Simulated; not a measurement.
# C2H6OS2W: a few dozen steps of dynamics

What does C2H6OS2W do in its first 25 fs with a Nosé-Hoover thermostat, with the temperature set to 700 K?

Computed with an electronic-structure code, Gaussian basis. Level: PBE/def2-SVP with D3(BJ) with three-body dispersion.

### Step 1. The relaxed structure

An earlier PBE0-D4 in a triple-zeta def2 set relaxation fixed the geometry. W takes the def2 core potential; no spin-orbit term is included.

SMILES `C[O][W]([CH3])(=[S])=[S]`, 12 atoms, charge 0, spin multiplicity 1.

Atoms are counted from 1 here; the program's logs count them from 0.

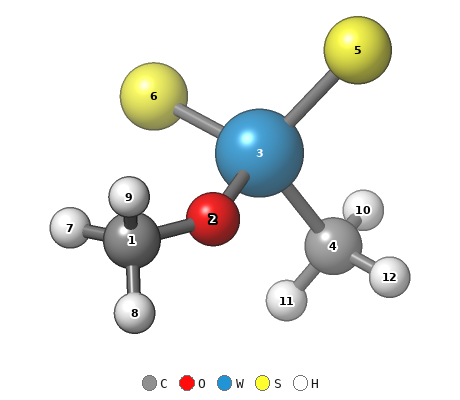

The structure; carbon grey, oxygen red, tungsten blue, sulfur yellow, hydrogen white; atoms are numbered from 1 in the order of the file.

### Step 2. The run

Input file in.yaml:

```yaml
crystal:
  periodic: [false, false, false]
  atoms:
    - {symbol: C, position_ang: [-0.143120, -0.428648, 2.312892]}
    - {symbol: O, position_ang: [0.333772, -0.370820, 0.991092]}
    - {symbol: W, position_ang: [0.466030, 0.694440, -0.501775]}
    - {symbol: C, position_ang: [-0.306611, -0.388183, -2.128032]}
    - {symbol: S, position_ang: [2.478323, 1.145375, -1.029718]}
    - {symbol: S, position_ang: [-0.717539, 2.452921, -0.370171]}
    - {symbol: H, position_ang: [-0.935966, 0.307040, 2.467392]}
    - {symbol: H, position_ang: [-0.531724, -1.432396, 2.495765]}
    - {symbol: H, position_ang: [0.681113, -0.232553, 3.002104]}
    - {symbol: H, position_ang: [-0.243909, 0.195780, -3.048570]}
    - {symbol: H, position_ang: [-1.354975, -0.636178, -1.937101]}
    - {symbol: H, position_ang: [0.274578, -1.306789, -2.253878]}
basis:
  gaussian: {orbitals: def2-SVP}
hamiltonian: {xc: {name: PBE}, dispersion: d3bjatm}
md: {timestep: 0.5 fs, n_steps: 50, ensemble: nvt_nose_hoover, temperature: 700, initial_velocities: maxwell_boltzmann, seed: 29}
```

Run with:

```console
$ dft run in.yaml --threads 8 --pin off --events-out ev --progress --plain --max-ram 20889MiB
```

The log of the run (excerpt; [...] marks lines left out):

```text
Functional definition: PBE
  name "PBE"
  cite "Perdew, Burke & Ernzerhof, Phys. Rev. Lett. 77, 3865 (1996) doi:10.1103/PhysRevLett.77.3865"
  parent pbe
[...]
1524 factors; their error is unknown
[...]
mean field -27696.31109056 eV, -1017.8206593442 hartree, gradient 3.6e-5 eV, S^2 0.000000; 0 other end points of the search recorded, 0 dependent functions left out
[...]
reference -27696.31115396 eV, -1017.8206616741 hartree; 36, 36 occupied and 104, 104 virtual orbitals, 1524 factors
md step     0: t =     0.00 fs  T =   700.0 K  F+E_penalty+E_count = -27696.66957759 eV  E_kin = 0.904820 eV  conserved = -27695.76475759 eV  (35 SCF iters)
[...]
md step    12: t =     6.00 fs  T =   411.3 K  F+E_penalty+E_count = -27696.29363916 eV  E_kin = 0.531631 eV  conserved = -27695.76239072 eV  (37 SCF iters, 9 dispersion substeps)
[...]
md step    24: t =    12.00 fs  T =   535.2 K  F+E_penalty+E_count = -27696.45293346 eV  E_kin = 0.691741 eV  conserved = -27695.76355551 eV  (37 SCF iters, 9 dispersion substeps)
[...]
md step    36: t =    18.00 fs  T =   309.1 K  F+E_penalty+E_count = -27696.15590203 eV  E_kin = 0.399533 eV  conserved = -27695.76175372 eV  (37 SCF iters, 9 dispersion substeps)
[...]
md step    48: t =    24.00 fs  T =   432.0 K  F+E_penalty+E_count = -27696.31004620 eV  E_kin = 0.558385 eV  conserved = -27695.76172626 eV  (36 SCF iters, 9 dispersion substeps)
[...]
md step    49: t =    24.50 fs  T =   425.1 K  F+E_penalty+E_count = -27696.30052699 eV  E_kin = 0.549539 eV  conserved = -27695.76154979 eV  (37 SCF iters, 9 dispersion substeps)
[...]
md step    50: t =    25.00 fs  T =   430.0 K  F+E_penalty+E_count = -27696.30675734 eV  E_kin = 0.555825 eV  conserved = -27695.76200127 eV  (36 SCF iters, 9 dispersion substeps)
Total energy: -27696.30682057 eV, -1017.8205024251 hartree
Atom 0 at    -0.116223    -0.202664     2.360219 Å, force     0.084577     0.268513    -0.661300 eV/Å
Atom 1 at     0.207473    -0.520178     0.971670 Å, force     0.583594     1.699398    -0.118916 eV/Å
Atom 2 at     0.482639     0.679023    -0.515754 Å, force    -0.382611    -0.419434     0.684095 eV/Å
Atom 3 at    -0.395540    -0.285294    -2.160537 Å, force     0.953055     2.444930    -1.700287 eV/Å
Atom 4 at     2.566922     1.171626    -1.004261 Å, force    -0.977990    -0.169387     0.206558 eV/Å
Atom 5 at    -0.805391     2.423042    -0.305741 Å, force     0.705584    -0.481141    -0.007861 eV/Å
Atom 6 at    -0.970688     0.523990     2.377094 Å, force     0.235883    -0.226427     0.031900 eV/Å
Atom 7 at    -0.456564    -1.173845     2.761550 Å, force     0.168307     0.069219     0.536603 eV/Å
Atom 8 at     0.755173     0.276464     2.934240 Å, force    -0.671957    -0.780007    -0.655262 eV/Å
Atom 9 at    -0.487175     0.362142    -3.120203 Å, force     0.226239    -0.509902     1.243516 eV/Å
Atom 10 at    -1.385120    -0.559827    -1.920474 Å, force    -1.988669    -0.464941     0.711765 eV/Å
Atom 11 at     0.124416    -1.154898    -2.484209 Å, force     1.063987    -1.430821    -0.270809 eV/Å
Dipole moment:    -0.385429    -0.457551     0.313527 e Å
```

Wall time 2.8 min (8 threads of AMD EPYC, shared host).

### Step 3. Frames and traces

One row in 4; energies are counted from the first frame:

| time (fs) | T (K) | potential (meV) | conserved (meV) | C4–H11 (Å) |
| --- | --- | --- | --- | --- |
| 0.0 | 700 | 0.0 | 0.00 | 1.094 |
| 2.0 | 547 | 201.2 | 3.20 | 1.042 |
| 4.0 | 466 | 304.1 | 2.08 | 1.083 |
| 6.0 | 411 | 375.9 | 2.37 | 1.160 |
| 8.0 | 371 | 428.9 | 3.36 | 1.184 |
| 10.0 | 503 | 258.2 | 1.63 | 1.131 |
| 12.0 | 535 | 216.6 | 1.20 | 1.052 |
| 14.0 | 437 | 345.9 | 2.73 | 1.050 |
| 16.0 | 404 | 389.2 | 1.81 | 1.129 |
| 18.0 | 309 | 513.7 | 3.00 | 1.190 |
| 20.0 | 331 | 487.2 | 3.19 | 1.175 |
| 22.0 | 465 | 313.2 | 0.80 | 1.098 |
| 24.0 | 432 | 359.5 | 3.03 | 1.044 |

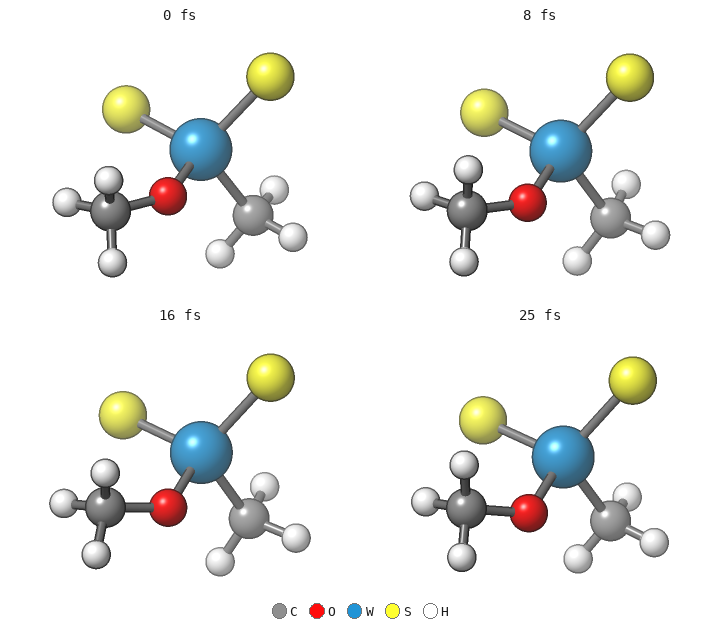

Four frames; sticks are those of the first frame.

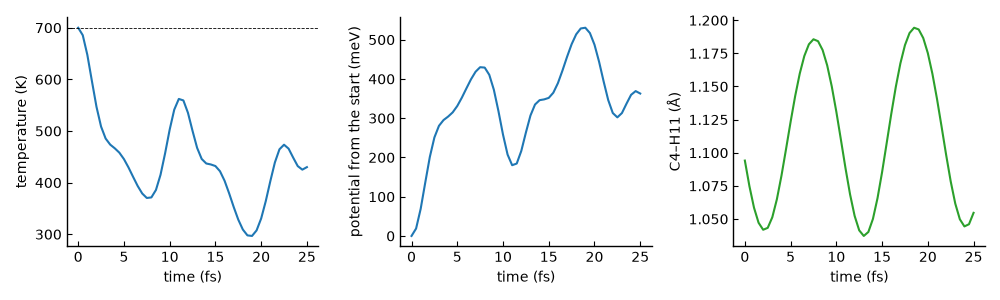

Temperature (the set value dashed), potential energy and the bond that swings most.

Positions (Å) and forces (eV/Å) at 25.0 fs:

```xyz
12

C    -0.116   -0.203    2.360    0.085    0.269   -0.661
O     0.207   -0.520    0.972    0.584    1.699   -0.119
W     0.483    0.679   -0.516   -0.383   -0.419    0.684
C    -0.396   -0.285   -2.161    0.953    2.445   -1.700
S     2.567    1.172   -1.004   -0.978   -0.169    0.207
S    -0.805    2.423   -0.306    0.706   -0.481   -0.008
H    -0.971    0.524    2.377    0.236   -0.226    0.032
H    -0.457   -1.174    2.762    0.168    0.069    0.537
H     0.755    0.276    2.934   -0.672   -0.780   -0.655
H    -0.487    0.362   -3.120    0.226   -0.510    1.244
H    -1.385   -0.560   -1.920   -1.989   -0.465    0.712
H     0.124   -1.155   -2.484    1.064   -1.431   -0.271
```

### Step 4. What came out

```
                              quantity                          value
                                length             50 steps of 0.5 fs
     temperature, first and last frame                     700, 430 K
              temperature, second half  mean 403 K, from 297 to 500 K
                swing of the potential                        530 meV
largest change of the conserved energy                       3.50 meV
                       range of C4–H11               1.037 to 1.194 Å
```

From 700 K at the start the temperature swings between 297 and 700 K: with 12 atoms it has no steady value yet; starting near a minimum, about half of the kinetic energy flows into the potential. The conserved energy moves by 3.50 meV, 0.7 % of the potential's swing, so the step is short enough for this stretch. C4–H11 swings most, by 0.16 Å; no bond breaks. A run of 25 fs gives no averages.
